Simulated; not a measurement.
# Iodine, solid I2 (Cmce) under PBE: ground state and equation of state, part 2 of 2

What does PBE give for iodine in the solid I2 (Cmce) structure? We relax it, solve it on a dense k-mesh, switch on spin-orbit coupling, then scale the cell to 7 volumes from 88 to 112 % of the relaxed one and try a fit of the equation of state. The k-meshes are 5×5×2 for the relaxation; 7×7×3 for the dense run; 6×6×3 for spin-orbit coupling; 7×7×3 for the volumes. It starts from a measured cell (COD).

DFT, PBE, plane waves (420 eV) with PAW, scalar-relativistic. Earlier steps stand in the parts before.

**9. Volume × 1.04**

Contents of input.yaml:

```yaml
crystal:
  lattice:
    - [4.527944711, -2.3318457589, 0.0]
    - [4.527944711, 2.3318457589, 0.0]
    - [0.0, 0.0, 10.0059499044]
  atoms:
    - { symbol: I, position: [0.8427352896, 0.1572647104, 0.1220149726] }
    - { symbol: I, position: [0.6572647104, 0.3427352896, 0.6220149726] }
    - { symbol: I, position: [0.1572647104, 0.8427352896, 0.8779850274] }
    - { symbol: I, position: [0.3427352896, 0.6572647104, 0.3779850274] }
hamiltonian:
  xc: pbe
  pseudopotentials:
    kind: paw
    paw:
      I: "pseudopotentials/I.paw"
basis:
  ecutwfc: 420
  fft_grid_basis: typed
kpoints:
  mp_grid: { grid: [7, 7, 3], shift: [0, 0, 0] }
magnetization:
  spin_polarized: false
scf:
  occupations: { method: fermi_dirac, width: 0.05 }
output:
  stress: true
```

Standard output (excerpt; [...] marks lines left out):

```text
[...]
Pseudopotentials: kind: paw
Pseudopotential: I, paw, valence charge 17, recommended cutoff 420 eV (normal), <dir>
Functional definition: PBE
[...]
Crystal: 4 atoms, lattice volume = 211.295 Å³
Basis set: ecut = 420 eV, 4149 PW (Γ)
Bands: 39, of which v1, the nominal top of the filled ones, is band 34 counted from 1 (33 counted from 0)
Symmetry: 8 space group operations
Space group: Cmce (ITA 64), of the structure as read, at distance tolerance 6.0e-5 Å
k-points: 32 of 147
[...]
SCF iter   1: F=—  HF=-30051.612895 eV  |F-HF|=—  |Δ(HF+E_count)|=         —  Δρ=8.67e-4  dr2=1.38e-3  ethr=1.77e-3  ⟨swp⟩=9.3  Hψ=5840  notcnv=0
[...]
SCF iter   6: F=-30051.614160 eV  HF=-30051.614160 eV  |F-HF|=4.79e-8  |Δ(HF+E_count)|=   3.47e-7  Δρ=6.66e-6  dr2=8.86e-8  ethr=1.47e-10  ⟨swp⟩=4.0  Hψ=5758  notcnv=0
[...]
SCF converged after 6 iterations
Free energy (F): -30051.614160 eV
[...]
E sigma→0 (E₀):  -30051.614153 eV
Entropy (-TS):   -0.000013 eV (-0.003 meV/atom)
Fermi energy:    3.095442 eV
[...]
--- Stress (GPa, compression-positive) ---
        0.006253       0.000000       0.000000
        0.000000      -0.686062       0.000000
        0.000000       0.000000      -1.393295
  P = ⅓ Tr σ = -0.6910 GPa (-6.910 kbar)
```

It took 18 s on 1 thread of an x86-64 CPU, shared host; peak memory 0.69 GiB.

**10. Volume × 1.08**

input.yaml: that of step 9 with these lines changed.

```diff
@@ -2,5 +2,5 @@
   lattice:
-    - [4.527944711, -2.3318457589, 0.0]
-    - [4.527944711, 2.3318457589, 0.0]
-    - [0.0, 0.0, 10.0059499044]
+    - [4.585266552, -2.3613659277, 0.0]
+    - [4.585266552, 2.3613659277, 0.0]
+    - [0.0, 0.0, 10.1326209453]
   atoms:
```

Standard output (excerpt; [...] marks lines left out):

```text
[...]
[... 3 set-up lines as earlier in the session ...]
[...]
Crystal: 4 atoms, lattice volume = 219.422 Å³
Basis set: ecut = 420 eV, 4265 PW (Γ)
Bands: 39, of which v1, the nominal top of the filled ones, is band 34 counted from 1 (33 counted from 0)
[... 2 set-up lines as earlier in the session ...]
k-points: 32 of 147
[...]
SCF iter   1: F=—  HF=-30051.564220 eV  |F-HF|=—  |Δ(HF+E_count)|=         —  Δρ=8.75e-4  dr2=1.55e-3  ethr=1.77e-3  ⟨swp⟩=9.5  Hψ=5847  notcnv=0
[...]
SCF iter   6: F=-30051.565324 eV  HF=-30051.565324 eV  |F-HF|=1.84e-8  |Δ(HF+E_count)|=   3.81e-7  Δρ=4.60e-6  dr2=4.81e-8  ethr=1.47e-10  ⟨swp⟩=4.0  Hψ=5548  notcnv=0
[...]
SCF converged after 6 iterations
Free energy (F): -30051.565324 eV
[...]
E sigma→0 (E₀):  -30051.565311 eV
Entropy (-TS):   -0.000025 eV (-0.006 meV/atom)
Fermi energy:    2.674590 eV
[...]
--- Stress (GPa, compression-positive) ---
       -0.008992       0.000000       0.000000
        0.000000      -1.215396       0.000000
        0.000000       0.000000      -2.414239
  P = ⅓ Tr σ = -1.2129 GPa (-12.129 kbar)
```

Wall time 13 s (1 thread of an x86-64 CPU, shared host); peak memory 0.71 GiB.

**11. Volume × 1.12**

input.yaml: that of step 10 with these lines changed.

```diff
@@ -2,5 +2,5 @@
   lattice:
-    - [4.585266552, -2.3613659277, 0.0]
-    - [4.585266552, 2.3613659277, 0.0]
-    - [0.0, 0.0, 10.1326209453]
+    - [4.6411899483, -2.3901659115, 0.0]
+    - [4.6411899483, 2.3901659115, 0.0]
+    - [0.0, 0.0, 10.2562016729]
   atoms:
```

Standard output (excerpt; [...] marks lines left out):

```text
[...]
[... 3 set-up lines as earlier in the session ...]
[...]
Crystal: 4 atoms, lattice volume = 227.548 Å³
Basis set: ecut = 420 eV, 4435 PW (Γ)
Bands: 39, of which v1, the nominal top of the filled ones, is band 34 counted from 1 (33 counted from 0)
[... 1 set-up line as earlier in the session ...]
Space group: Cmce (ITA 64), of the structure as read, at distance tolerance 6.1e-5 Å
k-points: 32 of 147
[...]
SCF iter   1: F=—  HF=-30051.492232 eV  |F-HF|=—  |Δ(HF+E_count)|=         —  Δρ=8.95e-4  dr2=1.80e-3  ethr=1.77e-3  ⟨swp⟩=9.6  Hψ=5863  notcnv=0
[...]
SCF iter   6: F=-30051.493107 eV  HF=-30051.493107 eV  |F-HF|=5.41e-9  |Δ(HF+E_count)|=   3.21e-7  Δρ=1.97e-6  dr2=1.47e-8  ethr=1.47e-10  ⟨swp⟩=5.1  Hψ=4322  notcnv=0
[...]
SCF converged after 6 iterations
Free energy (F): -30051.493107 eV
[...]
E sigma→0 (E₀):  -30051.493085 eV
Entropy (-TS):   -0.000046 eV (-0.011 meV/atom)
Fermi energy:    2.285119 eV
[...]
--- Stress (GPa, compression-positive) ---
       -0.020772       0.000000       0.000000
        0.000000      -1.623867       0.000000
        0.000000       0.000000      -3.207925
  P = ⅓ Tr σ = -1.6175 GPa (-16.175 kbar)
```

It took 13 s on 1 thread of an x86-64 CPU, shared host; peak memory 0.71 GiB.

**12. Fitting the volumes**

The cell was scaled evenly, with its shape and the fractional positions fixed.

```tsv
V (Å³/atom)	E − E₀ (meV/atom)	P from the stress (GPa)	P from the fit (GPa)	gap on the mesh (eV)
44.697	54.8	3.30	3.31	1.26
46.729	22.1	1.92	1.92	1.17
48.760	4.9	0.83	0.83	1.09
50.792	0.0	-0.02	-0.02	1.01
52.824	4.7	-0.69	-0.69	0.94
54.855	16.9	-1.21	-1.21	0.87
56.887	35.0	-1.62	-1.62	0.81
```

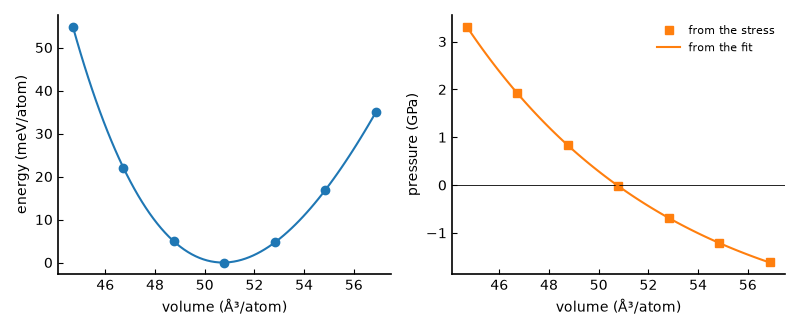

Energy and pressure against volume; the lines are the Birch-Murnaghan fit.

A third-order Birch-Murnaghan fit gives V₀ = 50.734 Å³/atom, B₀ = 18.9 GPa and B₀′ = 5.1; it misses no point by more than 0.01 meV/atom.

**13. Outcome**

What follows sums up all 2 parts.

| quantity | value |
| --- | --- |
| space group (spins left aside) | Cmce (No. 64) |
| conventional cell | a = 8.938 Å, b = 4.603 Å, c = 9.876 Å |
| volume | 50.792 Å³/atom |
| shortest distance | 2.811 Å |
| against the measured volume | +23.4 % (41.149 Å³/atom) |
| gap on the mesh | 1.01 eV |
| gap with spin-orbit coupling, on another mesh | 0.89 eV |
| V₀, B₀, B₀′ | 50.734 Å³/atom, 18.9 GPa, 5.1 |

The relaxed volume lies 23.4 % above the measured cell. No dispersion term holds the layers, chains or molecules together, so the cell swells. It has a gap of 1.01 eV on the mesh. A gap read on the mesh alone is an upper bound to the gap of this level of theory. With spin-orbit coupling the gap goes from 1.01 to 0.89 eV; the two meshes hold different k-points, and a band edge that one misses the other may hit, so the change says little about spin-orbit coupling. The total energy of the spin-orbit run lies -3.1 eV/atom from the scalar one, but the two kinds of run don't share a zero of energy: only differences within one kind count. B₀ comes out at 18.9 GPa, a soft solid; even scaling stretches the bonds with the cell, so it lies well above the modulus that a cell free to change shape would show.
